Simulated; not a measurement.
**C₄H₅F: one molecule under many settings**

How do the results and run time of C₄H₅F respond when the settings are drawn wide?

The runs use an electronic-structure code, Gaussian basis; the settings change from run to run.

## (1) The geometry

The geometry comes from an earlier relaxation with PBE0-D4 in a triple-zeta def2 set; it is a stationary point, not always the lowest conformer.

SMILES `C=CC(=C)F`, 10 atoms, charge 0, spin multiplicity 1.

Atoms are counted from 1 here; the program's logs count them from 0.

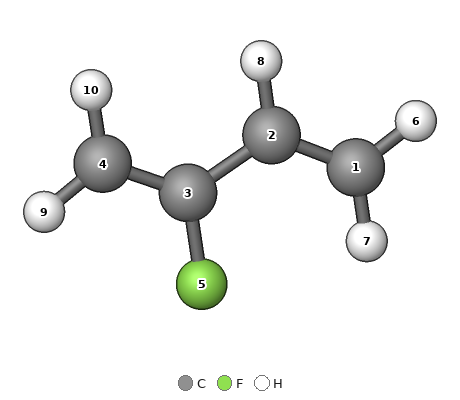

The geometry (carbon grey, fluorine green, hydrogen white); atoms are numbered from 1 in the order of the file.

## (2) revPBE0/6-31G

Options: density fitting with cc-pVTZ-jkfit, a grid of angular degree 23.

in.yaml

```yaml
crystal:
  periodic: [false, false, false]
  atoms:
    - {symbol: C, position_ang: [-1.447511, -0.655131, -0.905222]}
    - {symbol: C, position_ang: [-0.641107, -0.356347, 0.109252]}
    - {symbol: C, position_ang: [0.630242, 0.322771, -0.033113]}
    - {symbol: C, position_ang: [1.465576, 0.640533, 0.948772]}
    - {symbol: F, position_ang: [0.950524, 0.640592, -1.297464]}
    - {symbol: H, position_ang: [-2.387916, -1.164806, -0.738480]}
    - {symbol: H, position_ang: [-1.188060, -0.398202, -1.924862]}
    - {symbol: H, position_ang: [-0.909447, -0.617725, 1.127548]}
    - {symbol: H, position_ang: [2.397872, 1.150018, 0.748055]}
    - {symbol: H, position_ang: [1.212825, 0.387197, 1.968413]}
basis:
  gaussian: {orbitals: 6-31G, fitting: {mean_field: cc-pVTZ-jkfit}, final_grid: {core_spheres: 8, valence_spheres: 7, degree: 23}}
hamiltonian: {xc: {name: revPBE0}}
```

Started as:

```sh
> dft run in.yaml --threads 4 --pin off --events-out ev --progress --plain --max-ram 10444MiB
```

The program printed:

```text
Functional definition: revPBE0
  name "revPBE0"
  cite "Zhang & Yang, Phys. Rev. Lett. 80, 890 (1998) doi:10.1103/PhysRevLett.80.890"
  cite "Adamo & Barone, J. Chem. Phys. 110, 6158 (1999) doi:10.1063/1.478522"
  cite "Perdew, Burke & Ernzerhof, Phys. Rev. Lett. 77, 3865 (1996) doi:10.1103/PhysRevLett.77.3865"
  parameter a = 0.25
  parameter kappa = 1.245
  parameter beta = 0.06672455060314922
  exchange = (1 - a)*pbe_x(kappa = kappa, mu = beta*pi^2/3) + a*exact_x
  correlation = pbe_c(beta = beta)
545 factors; integrals over basis functions are off by at most 4.3e-3 eV
mean field evaluation 1: about -6936.5974 eV, gradient 3.9e1 eV
mean field evaluation 2: about -6936.9187 eV, gradient 3.7e1 eV
mean field evaluation 4: about -6940.3633 eV, gradient 1.4e0 eV
mean field evaluation 8: about -6940.3594 eV, gradient 4.0e-2 eV
mean field -6940.35942201 eV, -255.0535044141 hartree, gradient 2.4e-5 eV, S^2 0.000000; 0 other end points of the search recorded, 0 dependent functions left out
reference -6940.35943637 eV, -255.0535049421 hartree; 19, 19 occupied and 36, 36 virtual orbitals, 545 factors
Total energy: -6940.35943637 eV, -255.0535049421 hartree
```

Wall time 0.3 s (4 threads of Arm Neoverse V1, shared host).

## (3) wPBEh/def2-TZVPD

Set apart from the defaults: density fitting with def2-universal-jkfit, finite nuclei, high accuracy.

Edit in.yaml of step 2 so:

```diff
@@ -14,3 +14,4 @@
 basis:
-  gaussian: {orbitals: 6-31G, fitting: {mean_field: cc-pVTZ-jkfit}, final_grid: {core_spheres: 8, valence_spheres: 7, degree: 23}}
-hamiltonian: {xc: {name: revPBE0}}
+  gaussian: {orbitals: def2-TZVPD, fitting: {mean_field: def2-universal-jkfit}, nuclear_model: gaussian}
+hamiltonian: {xc: {name: wPBEh}}
+accuracy: high
```

Same command.

The program printed:

```text
Functional definition: wPBEh
  name "wPBEh"
  cite "Heyd, Scuseria & Ernzerhof, J. Chem. Phys. 118, 8207 (2003) doi:10.1063/1.1564060"
  cite "Krukau, Vydrov, Izmaylov & Scuseria, J. Chem. Phys. 125, 224106 (2006) doi:10.1063/1.2404663"
  cite "Heyd & Scuseria, J. Chem. Phys. 120, 7274 (2004) doi:10.1063/1.1668634"
  cite "Ernzerhof & Perdew, J. Chem. Phys. 109, 3313 (1998) doi:10.1063/1.476928"
  cite "Perdew, Burke & Ernzerhof, Phys. Rev. Lett. 77, 3865 (1996) doi:10.1103/PhysRevLett.77.3865"
  parent pbe
  parameter a = 0.25
  parameter omega = 0.11/bohr
  exchange = wpbe_x - a*pbe_x_sr(omega) + a*exact_x_sr(omega)
  correlation = pbe_c
467 factors; integrals over basis functions are off by at most 1.6e0 eV
467 factors; integrals over basis functions are off by at most 1.0e-8 eV
mean field evaluation 1: about -6932.9429 eV, gradient 5.8e1 eV
mean field evaluation 2: about -6931.7328 eV, gradient 5.9e1 eV
mean field evaluation 4: about -6940.7153 eV, gradient 5.6e0 eV
mean field evaluation 8: about -6940.7786 eV, gradient 1.5e-1 eV
mean field evaluation 16: about -6940.7786 eV, gradient 9.6e-6 eV
mean field -6940.77859509 eV, -255.0689087410 hartree, gradient 1.8e-8 eV, S^2 0.000000; 0 other end points of the search recorded, 0 dependent functions left out
reference -6940.77859955 eV, -255.0689089048 hartree; 19, 19 occupied and 214, 214 virtual orbitals, 467 factors
Total energy: -6940.77859955 eV, -255.0689089048 hartree
```

Wall time 4.2 s (4 threads of Arm Neoverse V1, shared host); peak memory 0.52 GiB.

## (4) revPBE/def2-mTZVPP

Set apart from the defaults: coordinates scaled by 0.96, finite nuclei, D3(BJ) dispersion.

in.yaml

```yaml
crystal:
  periodic: [false, false, false]
  atoms:
    - {symbol: C, position_ang: [-1.389610, -0.628926, -0.869013]}
    - {symbol: C, position_ang: [-0.615462, -0.342093, 0.104882]}
    - {symbol: C, position_ang: [0.605033, 0.309860, -0.031788]}
    - {symbol: C, position_ang: [1.406953, 0.614911, 0.910821]}
    - {symbol: F, position_ang: [0.912503, 0.614968, -1.245565]}
    - {symbol: H, position_ang: [-2.292399, -1.118214, -0.708941]}
    - {symbol: H, position_ang: [-1.140538, -0.382274, -1.847867]}
    - {symbol: H, position_ang: [-0.873069, -0.593016, 1.082446]}
    - {symbol: H, position_ang: [2.301957, 1.104018, 0.718133]}
    - {symbol: H, position_ang: [1.164312, 0.371709, 1.889677]}
basis:
  gaussian: {orbitals: def2-mTZVPP, nuclear_model: gaussian}
hamiltonian: {xc: {name: revPBE}, dispersion: d3bj}
output: {forces: true}
```

Same command.

The program printed:

```text
Functional definition: revPBE
  name "revPBE"
  cite "Zhang & Yang, Phys. Rev. Lett. 80, 890 (1998) doi:10.1103/PhysRevLett.80.890"
  cite "Perdew, Burke & Ernzerhof, Phys. Rev. Lett. 77, 3865 (1996) doi:10.1103/PhysRevLett.77.3865"
  parameter kappa = 1.245
  parameter beta = 0.06672455060314922
  exchange = pbe_x(kappa = kappa, mu = beta*pi^2/3)
  correlation = pbe_c(beta = beta)
1178 factors; their error is unknown
mean field evaluation 1: about -6932.7823 eV, gradient 7.2e1 eV
mean field evaluation 2: about -6923.4909 eV, gradient 9.0e1 eV
mean field evaluation 4: about -6944.5160 eV, gradient 1.2e1 eV
mean field evaluation 8: about -6944.7954 eV, gradient 3.2e-1 eV
mean field evaluation 16: about -6944.7721 eV, gradient 2.6e-4 eV
mean field -6944.77214687 eV, -255.2156690619 hartree, gradient 9.5e-6 eV, S^2 0.000000; 0 other end points of the search recorded, 0 dependent functions left out
the calculation of the forces begins
reference -6944.77218984 eV, -255.2156706410 hartree; 19, 19 occupied and 106, 106 virtual orbitals, 1178 factors
Total energy: -6945.26041823 eV, -255.2336127033 hartree
Atom 0 at    -1.389610    -0.628926    -0.869013 Å, force    -1.729237    -0.669743    -1.932413 eV/Å
Atom 1 at    -0.615462    -0.342093     0.104882 Å, force     0.690209     0.112582     2.067527 eV/Å
Atom 2 at     0.605033     0.309860    -0.031788 Å, force    -1.240535    -0.597633    -0.405215 eV/Å
Atom 3 at     1.406953     0.614911     0.910821 Å, force     1.790652     0.659412     2.287258 eV/Å
Atom 4 at     0.912503     0.614968    -1.245565 Å, force     1.024071     0.997790    -3.889549 eV/Å
Atom 5 at    -2.292399    -1.118214    -0.708941 Å, force    -1.805625    -0.966658     0.220172 eV/Å
Atom 6 at    -1.140538    -0.382274    -1.847867 Å, force     0.393893     0.438630    -1.954794 eV/Å
Atom 7 at    -0.873069    -0.593016     1.082446 Å, force    -0.533754    -0.507748     1.923326 eV/Å
Atom 8 at     2.301957     1.104018     0.718133 Å, force     1.789556     0.966586    -0.289608 eV/Å
Atom 9 at     1.164312     0.371709     1.889677 Å, force    -0.379229    -0.433218     1.973296 eV/Å
Dipole moment:    -0.107000    -0.077635     0.183541 e Å
```

Wall time 1.1 s (4 threads of Arm Neoverse V1, shared host).

Largest force 4.144 eV/Å, dipole 1.09 D.

## (5) r2SCAN0/def2-mTZVPP

Set apart from the defaults: charge -1, multiplicity 2, D3(BJ) dispersion, the search for lower states set to light.

in.yaml

```yaml
crystal:
  periodic: [false, false, false]
  atoms:
    - {symbol: C, position_ang: [-1.447511, -0.655131, -0.905222]}
    - {symbol: C, position_ang: [-0.641107, -0.356347, 0.109252]}
    - {symbol: C, position_ang: [0.630242, 0.322771, -0.033113]}
    - {symbol: C, position_ang: [1.465576, 0.640533, 0.948772]}
    - {symbol: F, position_ang: [0.950524, 0.640592, -1.297464]}
    - {symbol: H, position_ang: [-2.387916, -1.164806, -0.738480]}
    - {symbol: H, position_ang: [-1.188060, -0.398202, -1.924862]}
    - {symbol: H, position_ang: [-0.909447, -0.617725, 1.127548]}
    - {symbol: H, position_ang: [2.397872, 1.150018, 0.748055]}
    - {symbol: H, position_ang: [1.212825, 0.387197, 1.968413]}
basis:
  gaussian: {orbitals: def2-mTZVPP}
total_charge: -1
magnetization: {spin_polarized: true, initial_magnetization: 1}
hamiltonian: {xc: {name: r2SCAN0}, dispersion: d3bj}
scf: {lower_state_search: light}
```

The command is unchanged.

The program printed:

```text
Warning: the engine holds no damping parameters fitted to this dispersion correction and functional, so the run takes those fitted to r2scan0 beside the three-body term, which d3bj leaves out (hamiltonian.dispersion, under Limitations)
Functional definition: r2SCAN0
  name "r2SCAN0"
  cite "Bursch, Neugebauer, Ehlert & Grimme, J. Chem. Phys. 156, 134105 (2022) doi:10.1063/5.0086040"
  cite "Furness, Kaplan, Ning, Perdew & Sun, J. Phys. Chem. Lett. 11, 8208 (2020) doi:10.1021/acs.jpclett.0c02405"
  cite "Furness, Kaplan, Ning, Perdew & Sun, J. Phys. Chem. Lett. 11, 9248 (2020) doi:10.1021/acs.jpclett.0c03077"
  parent r2scan
  parameter a = 0.25
  parameter k0 = 0.174
  parameter k1 = 0.065
  parameter a1 = 4.9479
  exchange = (1 - a)*r2scan_x(k0 = k0, k1 = k1, a1 = a1) + a*exact_x
  correlation = r2scan_c
1189 factors; their error is unknown
mean field evaluation 1: about -6935.6785 eV, gradient 3.8e1 eV
mean field evaluation 2: about -6933.4102 eV, gradient 4.5e1 eV
mean field evaluation 4: about -6942.1883 eV, gradient 2.5e0 eV
mean field evaluation 8: about -6942.2227 eV, gradient 9.6e-2 eV
mean field evaluation 16: about -6942.2380 eV, gradient 9.0e-4 eV
mean field -6942.23796596 eV, -255.1225396313 hartree, gradient 4.5e-5 eV, S^2 0.761905; 0 other end points of the search recorded, 0 dependent functions left out
reference -6942.23797448 eV, -255.1225399441 hartree; 20, 19 occupied and 105, 106 virtual orbitals, 1189 factors
Total energy: -6942.29328645 eV, -255.1245726218 hartree
```

Run time: 3.9 s. Hardware: 4 threads of Arm Neoverse V1, shared host.

⟨S²⟩ 0.762.

## (6) r2SCAN/aug-pcseg-2

Set apart from the defaults: coordinates scaled by 1.05.

in.yaml

```yaml
crystal:
  periodic: [false, false, false]
  atoms:
    - {symbol: C, position_ang: [-1.519886, -0.687888, -0.950483]}
    - {symbol: C, position_ang: [-0.673162, -0.374164, 0.114715]}
    - {symbol: C, position_ang: [0.661754, 0.338909, -0.034768]}
    - {symbol: C, position_ang: [1.538855, 0.672559, 0.996211]}
    - {symbol: F, position_ang: [0.998051, 0.672622, -1.362337]}
    - {symbol: H, position_ang: [-2.507311, -1.223047, -0.775404]}
    - {symbol: H, position_ang: [-1.247463, -0.418112, -2.021105]}
    - {symbol: H, position_ang: [-0.954919, -0.648611, 1.183926]}
    - {symbol: H, position_ang: [2.517766, 1.207519, 0.785457]}
    - {symbol: H, position_ang: [1.273466, 0.406557, 2.066834]}
basis:
  gaussian: {orbitals: aug-pcseg-2}
hamiltonian: {xc: {name: r2SCAN}}
output: {forces: true}
```

Same command.

The program printed:

```text
Functional definition: r2SCAN
  name "r2SCAN"
  cite "Furness, Kaplan, Ning, Perdew & Sun, J. Phys. Chem. Lett. 11, 8208 (2020) doi:10.1021/acs.jpclett.0c02405"
  cite "Furness, Kaplan, Ning, Perdew & Sun, J. Phys. Chem. Lett. 11, 9248 (2020) doi:10.1021/acs.jpclett.0c03077"
  parent r2scan
  parameter k0 = 0.174
  parameter k1 = 0.065
  parameter a1 = 4.9479
  exchange = r2scan_x(k0 = k0, k1 = k1, a1 = a1)
  correlation = r2scan_c
1312 factors; their error is unknown
mean field evaluation 1: about -6934.3924 eV, gradient 6.1e1 eV
mean field evaluation 2: about -6929.4909 eV, gradient 7.1e1 eV
mean field evaluation 4: about -6943.4213 eV, gradient 8.6e0 eV
mean field evaluation 8: about -6943.6202 eV, gradient 1.1e-1 eV
mean field evaluation 16: about -6943.5608 eV, gradient 9.6e-3 eV
mean field -6943.56082074 eV, -255.1711536476 hartree, gradient 3.3e-5 eV, S^2 0.000000; 0 other end points of the search recorded, 0 dependent functions left out
the calculation of the forces begins
reference -6943.56084235 eV, -255.1711544417 hartree; 19, 19 occupied and 326, 326 virtual orbitals, 1312 factors
Total energy: -6943.56084235 eV, -255.1711544417 hartree
Atom 0 at    -1.519886    -0.687888    -0.950483 Å, force     0.927419     0.361406     1.018068 eV/Å
Atom 1 at    -0.673162    -0.374164     0.114715 Å, force    -0.306242    -0.017687    -1.186140 eV/Å
Atom 2 at     0.661754     0.338909    -0.034768 Å, force     0.327987     0.061112     0.919135 eV/Å
Atom 3 at     1.538855     0.672559     0.996211 Å, force    -0.876952    -0.308202    -1.241811 eV/Å
Atom 4 at     0.998051     0.672622    -1.362337 Å, force    -0.506302    -0.503797     2.009372 eV/Å
Atom 5 at    -2.507311    -1.223047    -0.775404 Å, force     1.491740     0.799553    -0.189733 eV/Å
Atom 6 at    -1.247463    -0.418112    -2.021105 Å, force    -0.347887    -0.374784     1.620396 eV/Å
Atom 7 at    -0.954919    -0.648611     1.183926 Å, force     0.456633     0.425203    -1.569170 eV/Å
Atom 8 at     2.517766     1.207519     0.785457 Å, force    -1.489367    -0.806655     0.260181 eV/Å
Atom 9 at     1.273466     0.406557     2.066834 Å, force     0.322972     0.363851    -1.640297 eV/Å
Dipole moment:    -0.136288    -0.103807     0.274955 e Å
```

It took 8 s on 4 threads of Arm Neoverse V1, shared host; peak memory 0.52 GiB.

Largest force 2.133 eV/Å, dipole 1.56 D.

## (7) RPBE/def2-TZVPP

Set apart from the defaults: charge -1, multiplicity 2, atoms shaken by 0.03 Å, density fitting with cc-pVTZ-jkfit.

in.yaml

```yaml
crystal:
  periodic: [false, false, false]
  atoms:
    - {symbol: C, position_ang: [-1.390922, -0.693989, -0.891310]}
    - {symbol: C, position_ang: [-0.612353, -0.334367, 0.090450]}
    - {symbol: C, position_ang: [0.675463, 0.290312, -0.000156]}
    - {symbol: C, position_ang: [1.495307, 0.663904, 0.933675]}
    - {symbol: F, position_ang: [0.988437, 0.683615, -1.306154]}
    - {symbol: H, position_ang: [-2.362071, -1.191513, -0.744427]}
    - {symbol: H, position_ang: [-1.188621, -0.422848, -1.929360]}
    - {symbol: H, position_ang: [-0.922271, -0.611282, 1.094059]}
    - {symbol: H, position_ang: [2.433554, 1.181896, 0.778546]}
    - {symbol: H, position_ang: [1.231167, 0.448023, 1.977764]}
basis:
  gaussian: {orbitals: def2-TZVPP, fitting: {mean_field: cc-pVTZ-jkfit}}
total_charge: -1
magnetization: {spin_polarized: true, initial_magnetization: 1}
hamiltonian: {xc: {name: RPBE}}
output: {forces: true}
```

Launched as before.

The program printed:

```text
Functional definition: RPBE
  name "RPBE"
  cite "Hammer, Hansen & Nørskov, Phys. Rev. B 59, 7413 (1999) doi:10.1103/PhysRevB.59.7413"
  cite "Perdew, Burke & Ernzerhof, Phys. Rev. Lett. 77, 3865 (1996) doi:10.1103/PhysRevLett.77.3865"
  parameter kappa = 0.804
  parameter beta = 0.06672455060314922
  exchange = rpbe_x(kappa = kappa, mu = beta*pi^2/3)
  correlation = pbe_c(beta = beta)
545 factors; integrals over basis functions are off by at most 8.4e-1 eV
mean field evaluation 1: about -6931.4877 eV, gradient 5.8e1 eV
mean field evaluation 2: about -6892.5304 eV, gradient 1.0e2 eV
mean field evaluation 4: about -6946.0846 eV, gradient 1.3e1 eV
mean field evaluation 8: about -6946.9280 eV, gradient 2.2e-1 eV
mean field evaluation 16: about -6946.9283 eV, gradient 1.3e-4 eV
mean field -6946.92829750 eV, -255.2949061360 hartree, gradient 1.4e-5 eV, S^2 0.752880; 1 other end points of the search recorded, 0 dependent functions left out
the calculation of the forces begins
reference -6946.92833585 eV, -255.2949075453 hartree; 20, 19 occupied and 205, 206 virtual orbitals, 545 factors
Total energy: -6946.92833585 eV, -255.2949075453 hartree
Atom 0 at    -1.390922    -0.693989    -0.891310 Å, force    -3.868971    -1.575907    -4.482199 eV/Å
Atom 1 at    -0.612353    -0.334367     0.090450 Å, force     3.705101     1.334323     3.526445 eV/Å
Atom 2 at     0.675463     0.290312    -0.000156 Å, force    -4.323184    -1.432457    -3.026857 eV/Å
Atom 3 at     1.495307     0.663904     0.933675 Å, force     3.452012     1.421555     4.440953 eV/Å
Atom 4 at     0.988437     0.683615    -1.306154 Å, force     0.392671     0.054606    -0.637870 eV/Å
Atom 5 at    -2.362071    -1.191513    -0.744427 Å, force     0.181168     0.102370     0.102980 eV/Å
Atom 6 at    -1.188621    -0.422848    -1.929360 Å, force     0.051200    -0.024952    -0.091855 eV/Å
Atom 7 at    -0.922271    -0.611282     1.094059 Å, force     0.130482    -0.008704     0.516667 eV/Å
Atom 8 at     2.433554     1.181896     0.778546 Å, force     0.153649     0.108276    -0.190523 eV/Å
Atom 9 at     1.231167     0.448023     1.977764 Å, force     0.125872     0.020889    -0.157740 eV/Å
Dipole moment:     0.121332     0.090660     0.025599 e Å
```

It took 3 s on 4 threads of Arm Neoverse V1, shared host.

Largest force 6.127 eV/Å, ⟨S²⟩ 0.753.

## (8) LC-wPBE/6-31G

Options: charge +1, multiplicity 2, a point charge of -1.00 e beside it.

in.yaml

```yaml
crystal:
  periodic: [false, false, false]
  atoms:
    - {symbol: C, position_ang: [-1.447511, -0.655131, -0.905222]}
    - {symbol: C, position_ang: [-0.641107, -0.356347, 0.109252]}
    - {symbol: C, position_ang: [0.630242, 0.322771, -0.033113]}
    - {symbol: C, position_ang: [1.465576, 0.640533, 0.948772]}
    - {symbol: F, position_ang: [0.950524, 0.640592, -1.297464]}
    - {symbol: H, position_ang: [-2.387916, -1.164806, -0.738480]}
    - {symbol: H, position_ang: [-1.188060, -0.398202, -1.924862]}
    - {symbol: H, position_ang: [-0.909447, -0.617725, 1.127548]}
    - {symbol: H, position_ang: [2.397872, 1.150018, 0.748055]}
    - {symbol: H, position_ang: [1.212825, 0.387197, 1.968413]}
basis:
  gaussian: {orbitals: 6-31G, point_charges: [{charge: -1.00, position_ang: [5.526, -0.586, -0.284]}]}
total_charge: 1
magnetization: {spin_polarized: true, initial_magnetization: 1}
hamiltonian: {xc: {name: LC-wPBE}}
output: {forces: true}
```

The command is unchanged.

The program printed:

```text
Functional definition: LC-wPBE
  name "LC-wPBE"
  cite "Vydrov & Scuseria, J. Chem. Phys. 125, 234109 (2006) doi:10.1063/1.2409292"
  cite "Heyd & Scuseria, J. Chem. Phys. 120, 7274 (2004) doi:10.1063/1.1668634"
  cite "Ernzerhof & Perdew, J. Chem. Phys. 109, 3313 (1998) doi:10.1063/1.476928"
  cite "Perdew, Burke & Ernzerhof, Phys. Rev. Lett. 77, 3865 (1996) doi:10.1103/PhysRevLett.77.3865"
  parent pbe
  parameter omega = 0.4/bohr
  exchange = pbe_x_sr(omega) + exact_x_lr(omega)
  correlation = pbe_c
743 factors; integrals over basis functions are off by at most 2.5e-4 eV
313 factors; integrals over basis functions are off by at most 1.4e-5 eV
mean field evaluation 1: about -6928.5682 eV, gradient 3.1e1 eV
mean field evaluation 2: about -6929.3664 eV, gradient 3.2e1 eV
mean field evaluation 4: about -6932.4075 eV, gradient 1.3e0 eV
mean field evaluation 8: about -6932.4132 eV, gradient 1.1e-1 eV
mean field evaluation 16: about -6932.4138 eV, gradient 1.9e-3 eV
mean field -6932.41381254 eV, -254.7615086520 hartree, gradient 6.9e-5 eV, S^2 0.800762; 0 other end points of the search recorded, 0 dependent functions left out
the calculation of the forces begins
reference -6932.41381254 eV, -254.7615086521 hartree; 19, 18 occupied and 36, 37 virtual orbitals, 743 factors
Total energy: -6932.41381254 eV, -254.7615086521 hartree
Atom 0 at    -1.447511    -0.655131    -0.905222 Å, force    -0.905509    -0.289425    -1.522402 eV/Å
Atom 1 at    -0.641107    -0.356347     0.109252 Å, force     2.197395     0.925205     2.010682 eV/Å
Atom 2 at     0.630242     0.322771    -0.033113 Å, force    -3.621152    -1.704359    -2.925288 eV/Å
Atom 3 at     1.465576     0.640533     0.948772 Å, force     2.177071     0.827203     2.484126 eV/Å
Atom 4 at     0.950524     0.640592    -1.297464 Å, force     0.278119     0.217684    -0.138398 eV/Å
Atom 5 at    -2.387916    -1.164806    -0.738480 Å, force    -0.021108    -0.022832    -0.024586 eV/Å
Atom 6 at    -1.188060    -0.398202    -1.924862 Å, force    -0.025677    -0.021040    -0.117760 eV/Å
Atom 7 at    -0.909447    -0.617725     1.127548 Å, force    -0.015809    -0.033316     0.001314 eV/Å
Atom 8 at     2.397872     1.150018     0.748055 Å, force     0.343595    -0.039270    -0.038983 eV/Å
Atom 9 at     1.212825     0.387197     1.968413 Å, force     0.122637    -0.011724     0.139771 eV/Å
Dipole moment:     0.088143    -0.076755     0.619095 e Å
```

Run time: 1.2 s. Hardware: 4 threads of Arm Neoverse V1, shared host.

Largest force 4.957 eV/Å, ⟨S²⟩ 0.801.

(Continued in part 2 of 2.)
